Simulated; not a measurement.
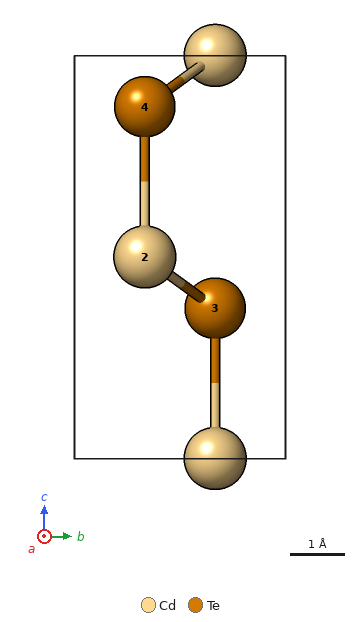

*The structure (ball-and-stick view of the cell of the calculation, along the a axis; atoms are numbered from 1 in the order of the input).*

# Single-point calculation of CdTe

- system: CdTe (P6₃mc, 4 atoms in the cell)
- method: DFT, PBEsol, all-electron LAPW, Dirac equation with spin-orbit coupling; levels at fixed fractional wave vectors of a strained or displaced cell

The structure derives from a Materials Project entry. It belongs to a series of runs on one base structure; here: film at in-plane strain -0.005. Figures and captions count atoms from 1; the log counts them from 0 in places.

Input file
```yaml
crystal:
  lattice:
    - [4.5616669118, 0.0, 0.0]
    - [-2.2808334559, 3.95051942922, 0.0]
    - [0.0, 0.0, 7.54267266918]
  atoms:
    - { symbol: Cd, position: [0.333333333333, 0.666666666667, 0.001149132622] }
    - { symbol: Cd, position: [0.666666666667, 0.333333333333, 0.501149132622] }
    - { symbol: Te, position: [0.333333333333, 0.666666666667, 0.373850867378] }
    - { symbol: Te, position: [0.666666666667, 0.333333333333, 0.873850867378] }
kpoints:
  mp_grid: { grid: [6, 6, 4] }
scf:
  occupations: { method: fixed }
  convergence: { dr2_threshold: 1.0e-10 }
hamiltonian:
  xc: pbesol
  pseudopotentials: { kind: all_electron, lapw: { basis_error: 0.0005 } }
magnetization:
  noncollinear: true
  spin_orbit: true
output:
  forces: true
  stress: true
  eigenstates:
    kpoints:
      - [0.0, 0.0, 0.0]
      - [0.0, 0.0, -0.5]
      - [-0.5, 0.0, 0.0]
      - [-0.5, 0.5, 0.0]
      - [0.0, -0.5, 0.0]
      - [-0.5, 0.0, -0.5]
      - [-0.5, 0.5, -0.5]
      - [0.0, -0.5, -0.5]
  eigenvalues: true
```

Machine: 1 thread of Intel Xeon (Sapphire Rapids), 64 GiB of memory available, shared host.

Launch command:
```bash
dft run input.yaml --threads 1 --pin off --max-ram 3072MiB --backend cpu --events-out ev --progress --plain --runs-dir out
```

Output
```
LAPW: plane waves up to 8.469 Å⁻¹, error target 5.0e-4 eV per atom; Dirac's equation on spinors; Cd in spheres of 1.411 Å, 20 of its electrons in bands; Te in spheres of 1.392 Å, 24 of its electrons in bands (how accurate: hamiltonian.pseudopotentials.lapw.basis_error, Limitations)
Engine: dft, x86_64-unknown-linux-gnu
Pseudopotentials: kind: all_electron
Pseudopotential: Cd, LAPW, valence charge 20, lapw/all_electron/dirac/gaussian/Cd, Dirac's equation, gaussian nucleus
Pseudopotential: Te, LAPW, valence charge 24, lapw/all_electron/dirac/gaussian/Te, Dirac's equation, gaussian nucleus
Functional definition: PBEsol
  exchange = pbesol_x
  correlation = pbesol_c
davidson cushion auto → on  (no smearing: the cushion is to keep the highest requested band from converging to the state above it; pin scf.eigensolver.cushion to override)
non-collinear run that drives no moment, with spin-orbit: no starting moment large enough to seed its density (crystal.atoms[].spin), no starting occupations that ask for one, no magnetisation constraint and no magnetic field, so the semilocal B_xc is pinned to zero
Crystal: 4 atoms, lattice volume = 135.926 Å³
Basis set: ecut = 273.2494647849187 eV, 1389 PW (Γ), exchange–correlation at level 2
Bands: 106, of which v1, the nominal top of the filled ones, is band 88 counted from 1 (87 counted from 0)
Symmetry: 12 space group operations + 12 with time reversal
Magnetic group: BNS 186.204 (UNI 1434), of the structure as read, at distance tolerance 5.1e-5 Å
k-points: 21 of 144 (time reversal used)
Non-local potential: Cd, projectors of the file, none
Non-local potential: Te, projectors of the file, none
Initial density: superposition of atomic densities (chi_scale 0.1, normalization cell, long waves kept (reshape's long-wave potential 0.00 eV rms))
Initial wavefunctions: plane waves of lowest kinetic energy (no species holds an atomic orbital)
Functional: x = pbesol(κ = 0.804, μ = 0.12345679012345678), c = pbesol(β = 0.046)
iter 1 solved again at ethr=1.19e-3 eV; its pass at ethr=1.00e-1 eV (dr2=1.05e0 eV) is discarded
SCF iter   1: F=—  HF=-674146.135064 eV  |F-HF|=—  |Δ(HF+E_count)|=         —  Δρ=1.96e-2  dr2=1.05e0  dr2_m=0.00e0 (ungated)  ethr=1.19e-3  |M|=0.00e0 ∫|m|=0.00e0 μB  β_m=0.30  ⟨swp⟩=2.0  Hψ=14304  notcnv=0
preconditioner: auto → Resta (q_TF=auto, 2.538 Å⁻¹)  ε∞=3.9  [insulator: Δε(μ)=0.731 eV  Ē_g=11.214 eV  n_scr=36 (ndim 8)  ℏωp=19.1 eV  f_vac=0.215  ε∞_Penn≈3.9]
spin=Noncollinear: Resta preconditioning applied to the charge; magnetization (m_x, m_y, m_z) channels mix plain (no charge-response kernel on spin).
SCF iter   2: F=—  HF=-674145.811369 eV  |F-HF|=—  |Δ(HF+E_count)|=   3.24e-1  Δρ=1.34e-2  dr2=4.67e-1  dr2_m=0.00e0 (ungated)  ethr=1.19e-3  |M|=0.00e0 ∫|m|=0.00e0 μB  β_m=0.45  ⟨swp⟩=2.0  Hψ=6798  notcnv=0
SCF iter   3: F=—  HF=-674145.673809 eV  |F-HF|=—  |Δ(HF+E_count)|=   1.38e-1  Δρ=5.81e-3  dr2=8.22e-2  dr2_m=0.00e0 (ungated)  ethr=5.30e-4  |M|=0.00e0 ∫|m|=0.00e0 μB  β_m=0.54  ⟨swp⟩=2.0  Hψ=6800  notcnv=0
iter 4 solved again at ethr=5.14e-6 eV; its pass at ethr=9.35e-5 eV (dr2=4.53e-3 eV) is discarded
SCF iter   4: F=—  HF=-674145.658484 eV  |F-HF|=—  |Δ(HF+E_count)|=         —  Δρ=1.52e-3  dr2=4.52e-3  dr2_m=0.00e0 (ungated)  ethr=5.14e-6  |M|=0.00e0 ∫|m|=0.00e0 μB  β_m=0.72  ⟨swp⟩=2.0  Hψ=11700  notcnv=0
the basis was enlarged: its passes take 956.9 KiB over the memory plan, 1 of 1 planned eigensolver slots
SCF iter   5: F=—  HF=-674145.659988 eV  |F-HF|=—  |Δ(HF+E_count)|=   1.50e-3  Δρ=2.49e-4  dr2=1.21e-4  dr2_m=0.00e0 (ungated)  ethr=5.14e-6  |M|=0.00e0 ∫|m|=0.00e0 μB  β_m=0.78  ⟨swp⟩=3.0  Hψ=7076  notcnv=0
SCF iter   6: F=—  HF=-674145.660163 eV  |F-HF|=—  |Δ(HF+E_count)|=   1.75e-4  Δρ=1.16e-4  dr2=3.81e-5  dr2_m=0.00e0 (ungated)  ethr=1.37e-7  |M|=0.00e0 ∫|m|=0.00e0 μB  β_m=0.77  ⟨swp⟩=3.8  Hψ=7441  notcnv=0
SCF iter   7: F=—  HF=-674145.660209 eV  |F-HF|=—  |Δ(HF+E_count)|=   4.64e-5  Δρ=5.16e-5  dr2=7.27e-6  dr2_m=0.00e0 (ungated)  ethr=4.33e-8  |M|=0.00e0 ∫|m|=0.00e0 μB  β_m=0.88  ⟨swp⟩=4.0  Hψ=7507  notcnv=0
SCF iter   8: F=—  HF=-674145.660231 eV  |F-HF|=—  |Δ(HF+E_count)|=   2.24e-5  Δρ=1.48e-5  dr2=7.12e-7  dr2_m=0.00e0 (ungated)  ethr=8.26e-9  |M|=0.00e0 ∫|m|=0.00e0 μB  β_m=0.94  ⟨swp⟩=4.1  Hψ=7789  notcnv=0
SCF iter   9: F=—  HF=-674145.660232 eV  |F-HF|=—  |Δ(HF+E_count)|=   9.55e-7  Δρ=3.68e-6  dr2=3.40e-8  dr2_m=0.00e0 (ungated)  ethr=8.10e-10  |M|=0.00e0 ∫|m|=0.00e0 μB  β_m=0.97  ⟨swp⟩=4.0  Hψ=7721  notcnv=0
SCF iter  10: F=—  HF=-674145.660232 eV  |F-HF|=—  |Δ(HF+E_count)|=   2.22e-8  Δρ=1.05e-6  dr2=2.15e-9  dr2_m=0.00e0 (ungated)  ethr=3.87e-11  |M|=0.00e0 ∫|m|=0.00e0 μB  β_m=0.91  ⟨swp⟩=4.0  Hψ=7786  notcnv=0
SCF iter  11: F=—  HF=-674145.660232 eV  |F-HF|=—  |Δ(HF+E_count)|=  5.82e-10  Δρ=4.47e-7  dr2=4.60e-10  dr2_m=0.00e0 (ungated)  ethr=1.14e-11 (applied; sched 2.45e-12)  |M|=0.00e0 ∫|m|=0.00e0 μB  β_m=0.88  ⟨swp⟩=3.0  Hψ=7072  notcnv=0
SCF iter  12: F=-674145.660232 eV  HF=-674145.660232 eV  |F-HF|=2.33e-10  |Δ(HF+E_count)|=  9.31e-10  Δρ=1.61e-7  dr2=6.66e-11  dr2_m=0.00e0 (ungated)  ethr=1.12e-11 (applied; sched 1.00e-12)  |M|=0.00e0 ∫|m|=0.00e0 μB  ⟨swp⟩=3.0  Hψ=6921  notcnv=0
SCF 1 converged in 12 iterations: F = -674145.660232 eV  dr2 = 6.66e-11
```

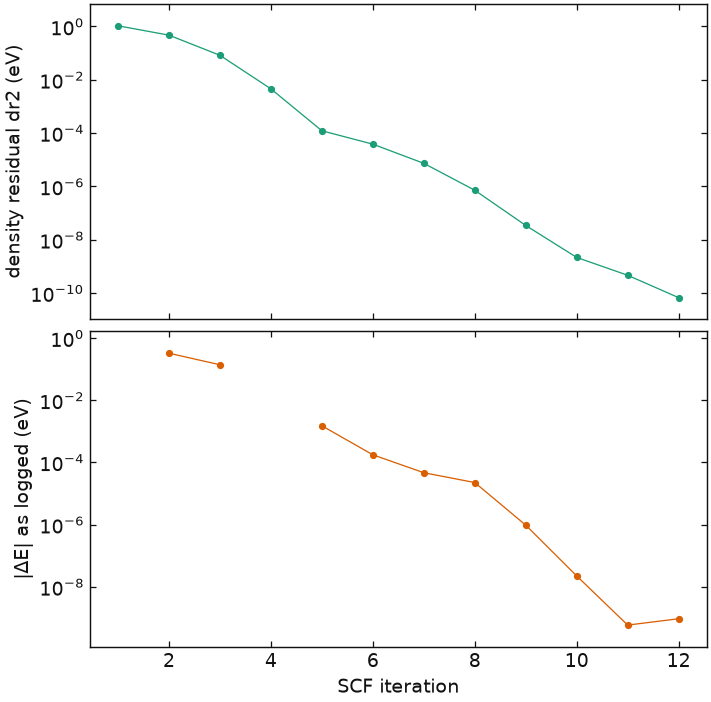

*Convergence of the self-consistent field: density residual dr2 and size of the energy change against the SCF iteration.*

The residual falls at every step.

```
NSCF: frozen V_eff on 8 k-points
SCF converged after 12 iterations
Magnetization: |M| = 0.0000 μB,  M = (+0.0000, +0.0000, +0.0000) μB
Absolute magnetization: 0.0000 μB (∫|m|)
  site 0: m = (+0.0000, +0.0000, +0.0000) μB, |m| = 0.0000 μB  (R = 1.41 Å)
  site 1: m = (+0.0000, +0.0000, +0.0000) μB, |m| = 0.0000 μB  (R = 1.41 Å)
  site 2: m = (+0.0000, +0.0000, +0.0000) μB, |m| = 0.0000 μB  (R = 1.39 Å)
  site 3: m = (+0.0000, +0.0000, +0.0000) μB, |m| = 0.0000 μB  (R = 1.39 Å)
Free energy (F): -674145.660232 eV
Harris-Foulkes:  -674145.660232 eV  (|F-HF|=2.33e-10)
Internal energy: -674145.660232 eV  (E = F + TS)
E sigma→0 (E₀):  -674145.660232 eV
Fermi energy:    9.020625 eV
--- Per-component energies (eV) ---
  E_band       = -3287.351607
  E_kinetic    = 710127.134096
  E_xc         = -17709.579654
  E_electrostatic = -1366563.214674  (all electrons and nuclei)
  E_smearing   = -0.000000  (= −TS)
  E_closure    = 0.000000  (closes the sum)
  E_atoms      = -674134.625824  (free atoms, spherical and without spin; not in F)
  Σ components = -674145.660232   (vs F -674145.660232, Δ=0.00e0)
  Basis errors (estimates in eV, not in F): energy 2.2e-4 per atom: plane waves 2.0e-4 (1.2e-4 summed), levels above the bands 0.0e0, relativity 3.6e-8, radial functions 2.1e-5, core shells 3.2e-7; eigenvalues (radial functions only) 5.2e-7; not estimated: angular momenta, meshes, grids; target (lapw.basis_error) 5.0e-4; muffin-tin radii Cd 1.411 Å, Te 1.392 Å
--- Forces (eV/Å), atoms counted from 1 ---
  atom   1  Cd    -0.00000000     0.00000000     0.00096395
  atom   2  Cd     0.00000000    -0.00000000     0.00096395
  atom   3  Te     0.00000000     0.00000000    -0.00096421
  atom   4  Te     0.00000000    -0.00000000    -0.00096421
  max |Σ_I F_I| component: 5.22e-7 eV/Å
--- Stress (GPa, compression-positive) ---
        0.378483      -0.000000      -0.000000
       -0.000000       0.378483       0.000000
       -0.000000       0.000000       0.025692
  P = ⅓ Tr σ = 0.2609 GPa (2.609 kbar)
--- Band table (eV; the first three rows and the last of 21) ---
  k-point 0: bands = ["-149.6243", "-149.6243", "-149.6243", "-149.6243", "-106.5400", "-106.5400", "-106.5400", "-106.5400", "-96.8033", "-96.8033", "-96.8033", "-96.8033", "-96.7999", "-96.7999", "-96.7999", "-96.7999", "-93.2577", "-93.2577", "-93.2577", "-93.2577", "-58.4204", "-58.4204", "-58.4204", "-58.4204", "-52.5724", "-52.5724", "-52.5723", "-52.5723", "-52.5723", "-52.5723", "-52.5723", "-52.5723", "-28.0967", "-28.0967", "-28.0966", "-28.0966", "-28.0928", "-28.0928", "-28.0927", "-28.0927", "-26.6324", "-26.6324", "-26.6323", "-26.6323", "-26.6267", "-26.6267", "-26.6263", "-26.6263", "-26.6245", "-26.6245", "-26.6244", "-26.6244", "-2.5017", "-2.5017", "-2.0998", "-2.0998", "0.1369", "0.1369", "0.1438", "0.1438", "0.1676", "0.1676", "0.3981", "0.3981", "0.6941", "0.6941", "0.7970", "0.7970", "0.8899", "0.8899", "0.8947", "0.8947", "0.9648", "0.9648", "1.2222", "1.2222", "4.1917", "4.1917", "7.6652", "7.6652", "8.1064", "8.1064", "8.1972", "8.1972", "8.9411", "8.9411", "9.0206", "9.0206", "9.4343", "9.4343", "10.3557", "10.3557", "13.0454", "13.0454", "13.3505", "13.3505", "13.4596", "13.4596", "14.3050", "14.3050", "14.5327", "14.5327", "15.9347", "15.9347", "16.1967", "16.1967"]
  k-point 1: bands = ["-149.6243", "-149.6243", "-149.6243", "-149.6243", "-106.5400", "-106.5400", "-106.5400", "-106.5400", "-96.8033", "-96.8033", "-96.8033", "-96.8033", "-96.7999", "-96.7999", "-96.7999", "-96.7999", "-93.2577", "-93.2577", "-93.2577", "-93.2577", "-58.4204", "-58.4204", "-58.4204", "-58.4204", "-52.5724", "-52.5724", "-52.5723", "-52.5723", "-52.5723", "-52.5723", "-52.5723", "-52.5723", "-28.0967", "-28.0967", "-28.0966", "-28.0966", "-28.0928", "-28.0928", "-28.0927", "-28.0927", "-26.6323", "-26.6323", "-26.6323", "-26.6323", "-26.6266", "-26.6266", "-26.6264", "-26.6264", "-26.6245", "-26.6245", "-26.6244", "-26.6244", "-2.4416", "-2.4416", "-2.1560", "-2.1560", "0.1409", "0.1409", "0.1626", "0.1626", "0.1702", "0.1702", "0.3527", "0.3527", "0.7112", "0.7112", "0.7917", "0.7917", "0.8987", "0.8987", "0.9051", "0.9051", "0.9547", "0.9547", "1.0934", "1.0934", "4.6914", "4.6914", "7.2937", "7.2937", "7.7668", "7.7668", "8.3040", "8.3040", "8.3660", "8.3660", "8.8833", "8.8833", "10.4436", "10.4436", "10.4743", "10.4743", "13.1005", "13.1005", "13.3306", "13.3306", "13.4627", "13.4627", "14.0527", "14.0527", "14.2649", "14.2649", "15.3411", "15.3411", "16.1600", "16.1600"]
  k-point 2: bands = ["-149.6243", "-149.6243", "-149.6243", "-149.6243", "-106.5400", "-106.5400", "-106.5400", "-106.5400", "-96.8033", "-96.8033", "-96.8033", "-96.8033", "-96.7999", "-96.7999", "-96.7999", "-96.7999", "-93.2577", "-93.2577", "-93.2577", "-93.2577", "-58.4204", "-58.4204", "-58.4204", "-58.4204", "-52.5723", "-52.5723", "-52.5723", "-52.5723", "-52.5723", "-52.5723", "-52.5723", "-52.5723", "-28.0966", "-28.0966", "-28.0966", "-28.0966", "-28.0927", "-28.0927", "-28.0927", "-28.0927", "-26.6323", "-26.6323", "-26.6323", "-26.6323", "-26.6265", "-26.6265", "-26.6265", "-26.6265", "-26.6245", "-26.6245", "-26.6245", "-26.6245", "-2.2969", "-2.2969", "-2.2969", "-2.2969", "0.1513", "0.1513", "0.1513", "0.1513", "0.2510", "0.2510", "0.2510", "0.2510", "0.7581", "0.7581", "0.7581", "0.7581", "0.9301", "0.9301", "0.9301", "0.9301", "0.9444", "0.9444", "0.9444", "0.9444", "5.8706", "5.8706", "5.8706", "5.8706", "8.0319", "8.0319", "8.0319", "8.0319", "8.5786", "8.5786", "8.5786", "8.5786", "10.7271", "10.7271", "10.7271", "10.7271", "13.5965", "13.5965", "13.5965", "13.5965", "13.7971", "13.7971", "13.7971", "13.7971", "13.8969", "13.8969", "13.8969", "13.8969", "16.7162", "16.7162"]
  k-point 20: bands = ["-149.6243", "-149.6243", "-149.6243", "-149.6243", "-106.5400", "-106.5400", "-106.5400", "-106.5400", "-96.8033", "-96.8033", "-96.8033", "-96.8033", "-96.7999", "-96.7999", "-96.7999", "-96.7999", "-93.2577", "-93.2577", "-93.2577", "-93.2577", "-58.4204", "-58.4204", "-58.4204", "-58.4204", "-52.5724", "-52.5724", "-52.5723", "-52.5723", "-52.5723", "-52.5723", "-52.5723", "-52.5723", "-28.0966", "-28.0966", "-28.0965", "-28.0965", "-28.0927", "-28.0927", "-28.0925", "-28.0925", "-26.6322", "-26.6322", "-26.6321", "-26.6321", "-26.6267", "-26.6267", "-26.6265", "-26.6265", "-26.6242", "-26.6242", "-26.6241", "-26.6241", "-2.0053", "-2.0053", "-1.9881", "-1.9881", "0.1808", "0.1808", "0.2407", "0.2407", "0.3178", "0.3178", "0.4787", "0.4787", "0.8401", "0.8401", "0.8837", "0.8837", "0.9090", "0.9090", "0.9638", "0.9638", "1.2809", "1.2809", "1.4073", "1.4073", "4.2879", "4.2879", "4.4835", "4.4835", "6.0204", "6.0204", "6.3305", "6.3305", "7.4420", "7.4420", "7.5863", "7.5863", "11.4755", "11.4755", "11.5806", "11.5806", "13.5401", "13.5401", "13.6981", "13.6981", "14.2144", "14.2144", "14.4836", "14.4836", "16.0344", "16.0344", "16.1585", "16.1585", "16.3029", "16.3029"]
```

Summary

| quantity | value |
| --- | --- |
| outcome | converged |
| space group (tolerance 0.01 Å) | P6₃mc (186) |
| electrons in bands (core shells apart) | 88 |
| free energy | −674145.6602 eV |
| Fermi energy | 9.021 eV |
| gap on the k-point mesh | 0.41 eV |
| net moment of the cell | 0.00 μB |
| integrated absolute moment | 0.00 μB |
| pressure | 0.26 GPa |
| largest force (length of the vector) | 0.001 eV/Å |
| wall time | 6.7 min |
| peak memory | 1.1 GiB |
